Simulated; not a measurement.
Single-point calculation, with input and output: Sn2NH7

- system: Sn2NH7 ((H3Sn)2NH)
- method: RKS PBE/STO-3G

The geometry comes from this level: r2SCAN-D4/def2-SVP. Figures and captions count atoms from 1; the log counts them from 0 in places.

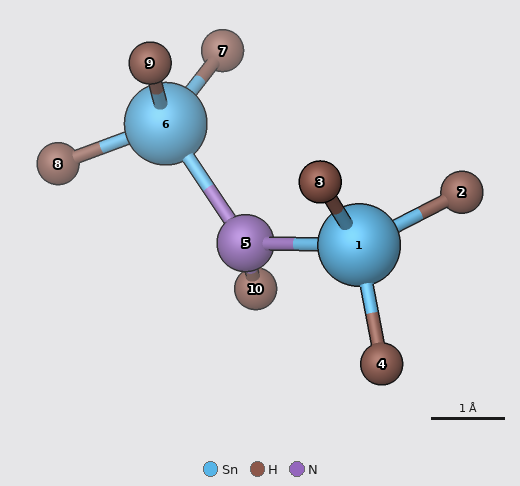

**Figure 1.** The structure as given in the input (ball-and-stick view, seen at a tilt; atoms are numbered from 1 in the order of the input). Sticks mark near contacts. Bond lengths as drawn: H–N 1.02 Å, H–Sn 1.71 to 1.72 Å and N–Sn 2.05 Å.

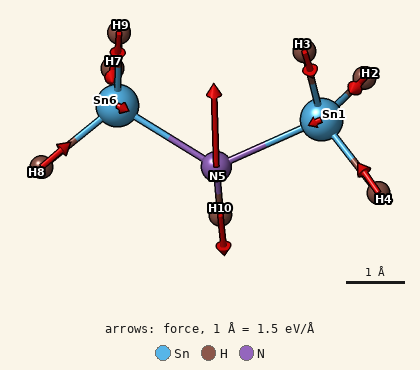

**Figure 2.** Forces on the atoms as red arrows (ball-and-stick view, seen at a tilt; atoms are numbered from 1 in the order of the input). The largest act on N5 (2.42 eV/Å); H10 (1.39 eV/Å); H9 (1.09 eV/Å); H3 (1.08 eV/Å), among others. The geometry is not a stationary point of this energy.

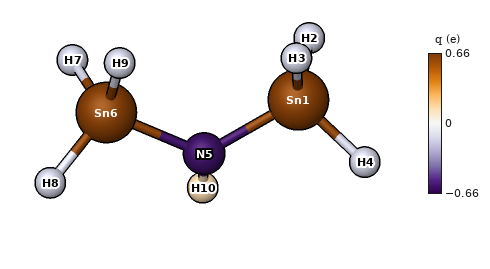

**Figure 3.** Mulliken charges, as the colour of each atom (ball-and-stick view, seen at a tilt; atoms are numbered from 1 in the order of the input). By element: Sn +0.63, H −0.14 to +0.14 and N −0.59 e.

The input that produced these results follows, with the program's output.

**Input file**
```yaml
crystal:
  periodic: [false, false, false]
  atoms:
    - {symbol: Sn, position_ang: [0.029590, 1.750980, -0.503469]}
    - {symbol: H, position_ang: [-0.816893, 2.550249, 0.768724]}
    - {symbol: H, position_ang: [1.714547, 1.797495, -0.206715]}
    - {symbol: H, position_ang: [-0.381011, 2.466101, -2.006715]}
    - {symbol: N, position_ang: [-0.441627, -0.235993, -0.645178]}
    - {symbol: Sn, position_ang: [0.181726, -1.694658, 0.648014]}
    - {symbol: H, position_ang: [-0.738042, -1.732763, 2.105834]}
    - {symbol: H, position_ang: [0.029400, -3.197819, -0.163460]}
    - {symbol: H, position_ang: [1.815402, -1.313550, 0.988116]}
    - {symbol: H, position_ang: [-1.393091, -0.390043, -0.985150]}
basis:
  gaussian: {orbitals: STO-3G}
hamiltonian: {xc: {name: PBE}}
output: {forces: true}
```

Launched with:
```bash
dft run in.yaml --threads 4 --pin off --events-out ev --progress --plain --max-ram 3916MiB
```

**Log**
```
Functional definition: PBE
  name "PBE"
  cite "Perdew, Burke & Ernzerhof, Phys. Rev. Lett. 77, 3865 (1996) doi:10.1103/PhysRevLett.77.3865"
  parent pbe
  parameter kappa = 0.804
  parameter beta = 0.06672455060314922
  exchange = pbe_x(kappa = kappa, mu = beta*pi^2/3)
  correlation = pbe_c(beta = beta)
889 factors; integrals over basis functions are off by at most 3.3e-5 eV
mean field evaluation 1: about -326195.9942 eV, gradient 2.9e1 eV
mean field evaluation 2: about -326186.6455 eV, gradient 6.5e1 eV
mean field evaluation 4: about -326199.0221 eV, gradient 1.7e0 eV
mean field evaluation 8: about -326198.8484 eV, gradient 8.6e-2 eV
mean field -326198.84839326 eV, -11987.5865729317 hartree, gradient 6.9e-5 eV, S^2 0.000000; 0 other end points of the search recorded, 0 dependent functions left out
the calculation of the forces begins
reference -326198.84841763 eV, -11987.5865738272 hartree; 57, 57 occupied and 9, 9 virtual orbitals, 889 factors
Total energy: -326198.84841763 eV, -11987.5865738272 hartree
Atom 0 at     0.029590     1.750980    -0.503469 Å, force    -0.013746    -0.396821    -0.084881 eV/Å
Atom 1 at    -0.816893     2.550249     0.768724 Å, force     0.524705    -0.421322    -0.771259 eV/Å
Atom 2 at     1.714547     1.797495    -0.206715 Å, force    -1.072428     0.010234    -0.156939 eV/Å
Atom 3 at    -0.381011     2.466101    -2.006715 Å, force     0.234471    -0.394323     0.962749 eV/Å
Atom 4 at    -0.441627    -0.235993    -0.645178 Å, force     2.053559     0.483038     1.184696 eV/Å
Atom 5 at     0.181726    -1.694658     0.648014 Å, force     0.000037     0.295279    -0.270282 eV/Å
Atom 6 at    -0.738042    -1.732763     2.105834 Å, force     0.571524    -0.026603    -0.851800 eV/Å
Atom 7 at     0.029400    -3.197819    -0.163460 Å, force     0.067137     0.905767     0.545297 eV/Å
Atom 8 at     1.815402    -1.313550     0.988116 Å, force    -1.042662    -0.268241    -0.167979 eV/Å
Atom 9 at    -1.393091    -0.390043    -0.985150 Å, force    -1.322595    -0.187008    -0.389603 eV/Å
Dipole moment:    -0.126702     0.018771     0.070380 e Å
```

**Results in brief**

```tsv
quantity	value
outcome	converged
total energy	−326198.8484 eV
SCF solution under orbital rotations	stable
largest force (length of the vector)	2.419 eV/Å
dipole moment	0.70 D
hardware	4 threads of Intel Xeon @ 2.50GHz, 180 GiB of memory available, shared host
wall time	3 s (CPU time 8.7 s)
peak memory	0.13 GiB
```
